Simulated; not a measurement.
## Single-point calculation of H2

System: H2.
Method: RKS wB97X-V/def2-TZVPP.

The geometry comes from this level: PBE0-D4/def2-TZVP.

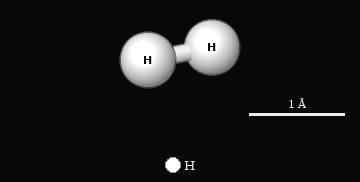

*The structure as given in the input (ball-and-stick view, seen at a tilt).*

Results in brief

```csv
quantity,value
outcome,converged
total energy,−31.9086 eV
SCF solution under orbital rotations,stable
hardware,"4 threads of Arm Neoverse V1, 23 GiB of memory available, shared host"
peak memory,0.42 GiB
```

Input
```yaml
crystal:
  periodic: [false, false, false]
  atoms:
    - {symbol: H, position_ang: [-1.207667, 1.483493, 0.323012]}
    - {symbol: H, position_ang: [-1.192747, 1.716182, -0.385822]}
basis:
  gaussian: {orbitals: def2-TZVPP}
hamiltonian: {xc: {name: wB97X-V}}
```

Launched with:
```bash
dft run in.yaml --threads 4 --pin off --events-out ev --progress --plain --max-ram 9574MiB
```

What the program printed
```
Functional definition: wB97X-V
  name "wB97X-V"
  cite "Mardirossian & Head-Gordon, Phys. Chem. Chem. Phys. 16, 9904 (2014) doi:10.1039/C3CP54374A"
  cite "Becke, J. Chem. Phys. 107, 8554 (1997) doi:10.1063/1.475007"
  cite "Vydrov & Van Voorhis, J. Chem. Phys. 133, 244103 (2010) doi:10.1063/1.3521275"
  parameter omega = 0.3/bohr
  parameter cx = 0.167
  parameter cx1 = 0.603
  parameter cx2 = 1.194
  parameter css0 = 0.556
  parameter css1 = -0.257
  parameter cos0 = 1.219
  parameter cos1 = -1.850
  parameter b = 6.0
  parameter c = 0.01
  exchange = spin_sum(e_x_unif_sr(omega)*poly(b97_u_x, 1 - cx, cx1, cx2)) + cx*exact_x_sr(omega) + exact_x_lr(omega)
  correlation = spin_sum(e_c_pw_same_spin*poly(b97_u_same, css0, css1))
      + integral(e_c_pw_opposite_spin*poly(b97_u_opposite, cos0, cos1)) + vv10(b, c)
118 factors; their error is unknown
42 factors; integrals over basis functions are off by at most 3.0e-5 eV
mean field evaluation 1: about -31.8868 eV, gradient 2.2e0 eV
mean field evaluation 2: about -31.9003 eV, gradient 3.8e-1 eV
mean field evaluation 4: about -31.9087 eV, gradient 4.2e-1 eV
mean field evaluation 8: about -31.9086 eV, gradient 6.3e-5 eV
mean field -31.90859748 eV, -1.1726193291 hartree, gradient 8.8e-5 eV, S^2 0.000000; 0 other end points of the search recorded, 0 dependent functions left out
reference -31.90859648 eV, -1.1726192923 hartree; 1, 1 occupied and 27, 27 virtual orbitals, 118 factors
Total energy: -31.90859648 eV, -1.1726192923 hartree
```

Cost: the wB97X-V/def2-TZVPP run behind this (2 atoms in its input) took 0.15 s of wall time on 4 threads of Arm Neoverse V1. The machine was shared, and the program was a development build.
